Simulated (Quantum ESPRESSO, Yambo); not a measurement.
# CdSe (Cadmoselite): Bethe-Salpeter spectra with Yambo, part 3 of 3

Aim: follow the lowest exciton of CdSe (Cadmoselite) as the mesh is refined.

Quantum ESPRESSO 7.5 and Yambo 5.3.0; PBE and many-body steps on it, plane waves. Known limits of the many-body steps: not at the basis limit; mesh may overstate the screening; no spin-orbit coupling in some runs; coarse k mesh; bindings not settled in the k mesh.

So far. Step 8 (Empty states on the mesh, 3×3×4 mesh, 140 bands): On this mesh the gap is 0.588 eV. Step 10 (k mesh (3×3×4)): The lowest state lies at 1.083 eV, 0.086 eV under the direct gap.

The database entry behind the starting cell differs from later determinations by our own check (inner coordinate of an old entry), so it need not match the best structure at ambient conditions.

## (11) Empty states on the mesh, 6×6×4 mesh, 140 bands

This step: Quantum ESPRESSO 7.5; DFT, PBE with spin-orbit coupling, plane waves, norm-conserving pseudopotentials.

The input, pw.in:

```
&control
  calculation = 'nscf'
  prefix = 'x'
  outdir = 'o'
  pseudo_dir = 'pseudo'
/
&system
  ibrav = 0
  nat = 4
  ntyp = 2
  ecutwfc = 104.0
  nbnd = 140
  force_symmorphic = .true.
  noncolin = .true.
  lspinorb = .true.
/
&electrons
  conv_thr = 1e-9
  electron_maxstep = 80
  diago_full_acc = .true.
  diago_thr_init = 5e-6
/
ATOMIC_SPECIES
  Cd 112.41 Cd.upf
  Se 78.971 Se.upf
CELL_PARAMETERS angstrom
  4.3000000000 -0.0000000000 0.0000000000
  -2.1500000000 3.7239092363 0.0000000000
  0.0000000000 0.0000000000 7.0200000000
ATOMIC_POSITIONS crystal
  Cd 0.3333333333 0.6666666667 0.0000000000
  Cd 0.6666666667 0.3333333333 0.5000000000
  Se 0.3333333333 0.6666666667 0.3850000000
  Se 0.6666666667 0.3333333333 0.8850000000
K_POINTS automatic
  6 6 4 0 0 0
```

Launch:

```console
$ OMP_NUM_THREADS=1 mpirun -n 8 pw.x -nk 4 -in pw.in > pw.out
```

The program printed:

```text
[banner, memory and clock lines left out]
Program PWSCF v.7.5 starts

     Atomic positions and unit cell read from directory:
     o/x.save/

     Message from routine setup:
     using ibrav=0 with symmetry is DISCOURAGED, use correct ibrav instead

     bravais-lattice index     =            0
     lattice parameter (alat)  =       8.1258  a.u.
     unit-cell volume          =     758.5798 (a.u.)^3
     number of atoms/cell      =            4
     number of atomic types    =            2
     number of electrons       =        88.00
[...]
k = 0.0000 0.0000-0.3063 ( 13604 PWs)   bands (ev):

  -198.8304-198.8304-198.8304-198.8304-142.3032-142.3032-142.3032-142.3032
  -136.4349-136.4349-136.4349-136.4349-136.4282-136.4282-136.4282-136.4282
[...]
0.7575   0.7575   0.7575   0.7575   5.5323   5.5323   5.5323   5.5323
     [... 6 further rows ...]
    23.3840  23.3840  23.3840  23.3840  28.5382  28.5382  28.5382  28.5382
    28.9926  28.9926  28.9926  28.9926

          k = 0.0000 0.1925 0.0000 ( 13569 PWs)   bands (ev):

     [... further k-points ...]

     highest occupied, lowest unoccupied level (ev):     8.2179    8.8060

     XML data file, pseudopotentials, collected wavefunctions
```

Wall time 81 s (8 MPI ranks of AMD EPYC 7R43, shared host); peak memory 1.9 GiB.

Numbers from this step:

```yaml
gap: 0.5880 eV
k_of_the_valence_top: 0, 0, 0
k_of_the_conduction_bottom: 0, 0, 0
least_direct_gap: 0.5880 eV
k_points_computed: 24
lowest_point_of_the_top_converged_band_above_the_valence_top: 18.11 eV
```

On this mesh the gap is 0.588 eV.

## (12) Conversion and set-up

This step: Yambo 5.3.0; conversion and set-up on PBE with spin-orbit coupling, plane waves, norm-conserving pseudopotentials.

Launch:

```console
$ (cd o/x.save; p2y > p2y.log; mv SAVE ../..); yambo > setup.log
```

The program printed:

```text
 Yambo, version 5.3.0

 [02] CORE Variables Setup
 =========================

  [02.01] Unit cells
  ==================

  Cell kind             :  HCP
  Atoms in the cell     :  Cd  Se
  number of Cd atoms    :  2
  number of Se atoms    :  2

  List of atomic masses
  Mass of Cd    :  112.4100
  Mass of Se    :  78.97100

  List of atomic coordinates    : [cc]
  Cd1       : -0.40629E-09   4.6914       0.0000      order 1
  Cd2       :  4.062911  2.345723  6.632939  order 2
  Se1       : -0.40629E-09   4.6914       5.1074      order 3
[...]
Q [ 1]         [rlu]:  0.000000  0.000000  0.000000
 Q [ 2]         [rlu]:  0.000000  0.000000  0.250000
 Q [ 3]         [rlu]:  0.000000  0.000000 -0.500000
[...]
Q [ 8]         [rlu]: -0.12136E-16  0.33333      0.25000
 Q [ 9]         [rlu]: -0.12136E-16  0.33333     -0.50000
 Q [10]         [rlu]:  0.18203E-16 -0.50000       0.0000
     [... 12 further rows ...]
 Q [23]         [rlu]:  0.12136E-16 -0.33333      0.25000
 Q [24]         [rlu]: -0.166667 -0.333333  0.250000

  [03.01] X indexes
  =================

   [03.01.01] Sigma indexes
   ========================

 [06] Game Over & Game summary
```

## (13) k mesh (6×6×4)

This step: Bethe-Salpeter equation on PBE with a scissors shift with spin-orbit coupling, plane waves, norm-conserving pseudopotentials.

The input, bse7.in:

```
optics
bss
bse
em1s
dipoles
rim_cut
RandQpts= 1000000
RandGvec= 1 RL
Chimod= "HARTREE"
BSKmod= "SEX"
BSEmod= "resonant"
BSSmod= "d"
BSENGexx= 20 Ry
BSENGBlk= 4 Ry
% BSEQptR
 1 | 1 |
%
% BSEBands
 81 | 91 |
%
% BEnRange
 0 | 3 | eV
%
% BDmRange
 0.1 | 0.1 | eV
%
BEnSteps= 61
% BLongDir
 1 | 0 | 0 |
%
% BndsRnXs
 53 | 140 |
%
NGsBlkXs= 4 Ry
% LongDrXs
 1 | 1 | 1 |
%
% KfnQP_E
 0.581 | 1.0 | 1.0 |
%
WRbsWF
FFTGvecs= 47 Ry
```

Launch:

```console
$ OMP_NUM_THREADS=2 mpirun -n 4 yambo -F bse7.in -J bse7 -C bse7 > bse7.log
```

The program printed:

```text
 Yambo, version 5.3.0

 [02] CORE Variables Setup
 =========================

  [... cell, symmetries and grids as in the set-up ...]

  [02.05] Energies & Occupations
  ==============================

  [X] === General ===
  [X] Electronic Temperature                        :  0.000000  0.000000 [eV K]
  [X] Bosonic    Temperature                        :  0.000000  0.000000 [eV K]
  [X] Finite Temperature mode                       : no
  [X] El. density                                   :  0.78285E+24 [cm-3]
  [X] Fermi Level                                   :  8.217941 [eV]

  [X] === Gaps and Widths ===
  [X] Conduction Band Min                           :  0.588029 [eV]
  [X] Valence Band Max                              :  0.000000 [eV]
  [X] Filled Bands                                  :   88
  [X] Empty Bands                                   :   89  140
  [X] Direct Gap                                    :  0.588029 [eV]
  [X] Direct Gap localized at k                     :  1
  [X] Indirect Gap                                  :  0.588029 [eV]
  [X] Indirect Gap between kpts                     :  1  1
  [X] Last valence band width                       :  1.800892 [eV]
  [X] 1st conduction band width                     :  3.687993 [eV]

 [03] Transferred momenta grid and indexing
 ==========================================

 [BZ sampling] Q-grid is User defined and/or read from the database

 IBZ Q-points                                      :  24
 BZ  Q-points                                      :  144

 K/Q-points units:
 rlu = crystal or reduced units; cc = cartesian coordinates; iku = interal k-units

 Q [ 1]         [rlu]:  0.000000  0.000000  0.000000
 Q [ 2]         [rlu]:  0.000000  0.000000  0.250000
[...]
X matrix size                                    :  111
  X band range                                     :   53  140
  X e/h energy range                               : -1.000000 -1.000000 [eV]
  X Time ordering                                  : T
  X Hxc Kernel                                     : HARTREE
  X Drude frequency                                :  0.000000  0.000000
  X poles                                          :  100.0000 [o/o]
  RL vectors in the sum                            :   4079
  [r,Vnl] included                                 : yes
  Field direction                                  :  0.577350E-5  0.577350E-5  0.577350E-5
  BZ energy Double Grid                            : no
  BZ energy DbGd points                            : 0
  BZ Q point size factor                           : -1.000000
  X Optical Averaged directions                    : none

 [08] Bethe Salpeter Equation driver
 ===================================

  [08.01] Bethe Salpeter Equation @q1
  ===================================

   [08.01.01] Transition pre-analysis @q1
   ======================================

   [08.01.02] Transition Groups build-up @q1
   =========================================

   [BSK] Transition groups (total):   48
   [BSK] Size (resonant):   3456
   [BSK]         (total):   3456
   [BSK] N. of matrices :  1

   [08.01.03] Loading Dipoles @q1
   ==============================

   [08.01.04] Independent Particles properties @q1
   ===============================================

   ==========================================================

   [BSE] Exchange components :  1141
   [BSE] Correlation components :   111   513

    [08.01.05.01] Screened interaction header I/O
    =============================================

    [08.01.05.02] Main kernel loop
    ==============================

    [08.01.05.03] Wave-Function Phases
    ==================================

    [BSE] WF phases found       :  50.75758 [o/o]

   [08.01.06] BSE solver(s) @q1
   ============================

   [08.01.07] Diago Solver @q1
   ===========================

 [11] Game Over & Game summary
```

Numbers from this step:

- transitions in the window: 3456
- direct gap of the transition levels: 1.169 eV
- lowest state: 1.056 eV
- first strong exciton (over a fiftieth of the strongest listed): 1.057 eV
- binding of the lowest state below the direct gap: 0.1135 eV
- Coulomb term of one mesh cell: 0.1346 eV

The binding is 0.84 times the screened Coulomb term of one mesh cell (0.13 eV), so it is not shown settled.

The lowest state lies at 1.056 eV, 0.113 eV under the direct gap.

The window of bands is narrower than in the first exciton run, so this row is not like for like with it.

The program warns that the window of bands cuts a degenerate level, which breaks the symmetry of states and spectrum.

## (14) Spectrum in a wider window

The input, bse8.in:

```
optics
bss
bse
em1s
dipoles
rim_cut
RandQpts= 1000000
RandGvec= 1 RL
Chimod= "HARTREE"
BSKmod= "SEX"
BSEmod= "resonant"
BSSmod= "h"
BSENGexx= 20 Ry
BSENGBlk= 4 Ry
% BSEQptR
 1 | 1 |
%
% BSEBands
 77 | 92 |
%
% BEnRange
 0 | 6 | eV
%
% BDmRange
 0.1 | 0.1 | eV
%
BEnSteps= 121
% BLongDir
 1 | 0 | 0 |
%
% BndsRnXs
 53 | 140 |
%
NGsBlkXs= 4 Ry
% LongDrXs
 1 | 1 | 1 |
%
% KfnQP_E
 0.581 | 1.0 | 1.0 |
%
BSHayTrs= -0.02
FFTGvecs= 47 Ry
```

Launch:

```console
$ OMP_NUM_THREADS=2 mpirun -n 4 yambo -F bse8.in -J bse8,bse7_W -C bse8 > bse8.log
```

The program printed:

```text
 Yambo, version 5.3.0

 [02] CORE Variables Setup
 =========================

  [... cell, symmetries and grids as in the set-up ...]

  [02.05] Energies & Occupations
  ==============================

  [X] === General ===
  [X] Electronic Temperature                        :  0.000000  0.000000 [eV K]
  [X] Bosonic    Temperature                        :  0.000000  0.000000 [eV K]
  [X] Finite Temperature mode                       : no
  [X] El. density                                   :  0.78285E+24 [cm-3]
[...]
============================

   [08.01.07] Haydock Solver in the optics basis @q1 using the hermitian scheme
   ============================================================================

   Accuracy (requested)      : -0.020000 [o/o]

   [WARNING] [EPS_extend] Possible inaccuracy in the EPS prolungation

   [WARNING] [EPS_extend] Possible inaccuracy in the EPS prolungation

   [WARNING] [EPS_extend] Possible inaccuracy in the EPS prolungation

[...]
[WARNING] [EPS_extend] Possible inaccuracy in the EPS prolungation

   [WARNING] [EPS_extend] Possible inaccuracy in the EPS prolungation
   Iterations                :   81

 [11] Game Over & Game summary
```

This step gave:

* transitions in the window: 6912
* direct gap of the transition levels: 1.169 eV

The ε₂ has structure finer than the step of the table below, so its rows give means over 0.25 eV, whole bins alone (the curve runs from 0 to 6 eV). Peaks (eV: height): BSE 1.050: 19.4, 3.200: 10.4, 4.050: 10.9, 5.400: 7.69; no electron-hole interaction 1.150: 16.7, 3.350: 7.89, 4.400: 10.1, 4.700: 10.8, 5.650: 11.8.

Field along x; broadening 0.1 eV; transition window only. Limits: finite bands, cutoff and mesh; exciton not shown settled in the k mesh. ε₂ against photon energy; means over each step:

| photon energy (eV) | BSE | no electron-hole interaction |
| --- | --- | --- |
| 0.25 | 0.393 | 0.275 |
| 0.50 | 0.757 | 0.478 |
| 0.75 | 2.34 | 1.14 |
| 1.00 | 12.7 | 5.99 |
| 1.25 | 6.83 | 10.8 |
| 1.50 | 3.49 | 3.83 |
| 1.75 | 1.22 | 1.44 |
| 2.00 | 1.78 | 0.909 |
| 2.25 | 4.05 | 2.26 |
| 2.50 | 4.55 | 2.85 |
| 2.75 | 4.67 | 2.91 |
| 3.00 | 6.60 | 2.85 |
| 3.25 | 8.50 | 5.57 |
| 3.50 | 3.78 | 5.95 |
| 3.75 | 4.63 | 2.62 |
| 4.00 | 10.3 | 3.52 |
| 4.25 | 9.10 | 7.52 |
| 4.50 | 7.11 | 8.48 |
| 4.75 | 6.30 | 9.59 |
| 5.00 | 4.38 | 7.85 |
| 5.25 | 5.03 | 5.44 |
| 5.50 | 4.98 | 8.29 |
| 5.75 | 1.66 | 8.00 |

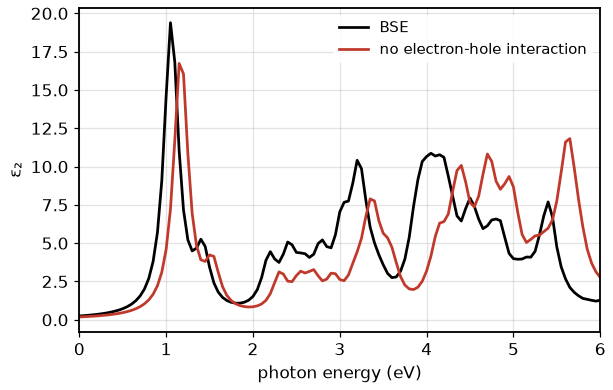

ε₂ against photon energy.

## (15) The runs together

| run | mesh | transitions | broadening (eV) | direct gap (eV) | lowest state (eV) | binding (eV) | mesh cell's term (eV) | tallest peak (eV) | height |
| --- | --- | --- | --- | --- | --- | --- | --- | --- | --- |
| excitons | 3×3×2 | 864 | 0.1 | 1.169 | 1.095 | 0.074 | 0.063 | 1.10 | 144 |
| k mesh (3×3×4) | 3×3×4 | 1728 | 0.1 | 1.169 | 1.083 | 0.086 | 0.085 | 1.10 | 80.0 |
| k mesh (6×6×4) | 6×6×4 | 3456 | 0.1 | 1.169 | 1.056 | 0.113 | 0.135 | 1.05 | 19.1 |
| spectrum in a wider window | 6×6×4 | 6912 | 0.1 | 1.169 | - | - | - | 1.05 | 19.4 |

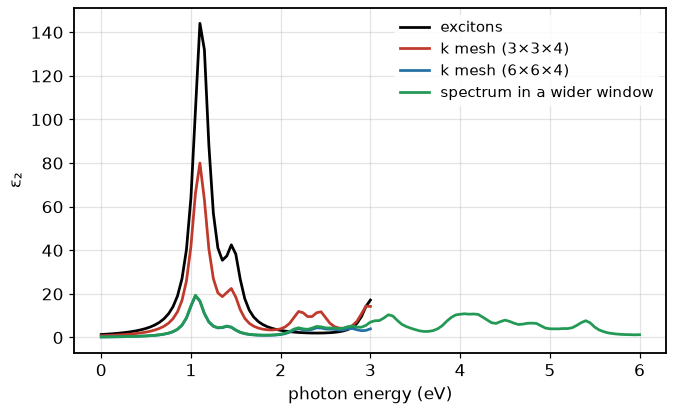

The spectra of the runs.

## (16) Results

| Property | Result |
| --- | --- |
| excitons | lowest state 1.095 eV (not settled in the k mesh) |
| k mesh (3×3×4) | lowest state 1.083 eV (not settled in the k mesh) |
| k mesh (6×6×4) | lowest state 1.056 eV (not settled in the k mesh) |
| spectrum in a wider window | tallest peak 1.1 eV |

On the 3×3×2 mesh the lowest exciton lies at 1.095 eV, 0.074 eV below the direct gap; one cell of the mesh carries a screened Coulomb term of 0.06 eV by a cubic estimate, rough for this lattice, so this binding is not shown settled. That state is dark or weak; the first strong one lies at 1.100 eV. Bindings below are those of the lowest state. k mesh (3×3×4), against «excitons (3×3×2)»: the lowest state moves by −0.012 eV. k mesh (6×6×4), against «k mesh (3×3×4)»: the lowest state moves by −0.027 eV (keys changed: BSEBands, the mesh and the band window). Spectrum in a wider window, against «k mesh (6×6×4)»: the tallest peak stays (keys changed: BSEBands, BSSmod, BEnRange, BSHayTrs, BEnSteps and the band window). Lines within a few meV of each other can be one level split by numerical noise, or distinct levels. Screening is static and electronic alone, and only transitions inside the band window count. The 3×3×2 mesh is coarse for this cell, which bears on the long-range parts of exchange and screening. The RPA ε∞ on this mesh reaches over 25; with a narrow direct gap a coarse mesh can overstate it, and the correction is then too small.

[Paths, hosts, dates, memory and timing lines, banners, echoed tables and standing remarks are left out of the program output.]

[Logs are printed without paths, hosts, clocks, repeated set-up lines and the standing remarks that a program may print on its own settings, such as how far it seeks lower states.]

[Runs of the session that timed out or met a known fault of the program may be left out.]

[Hosts, paths, dates, database ids (printed as entryN), source tags and the programs' standing remarks are cut or masked in the printed files.]
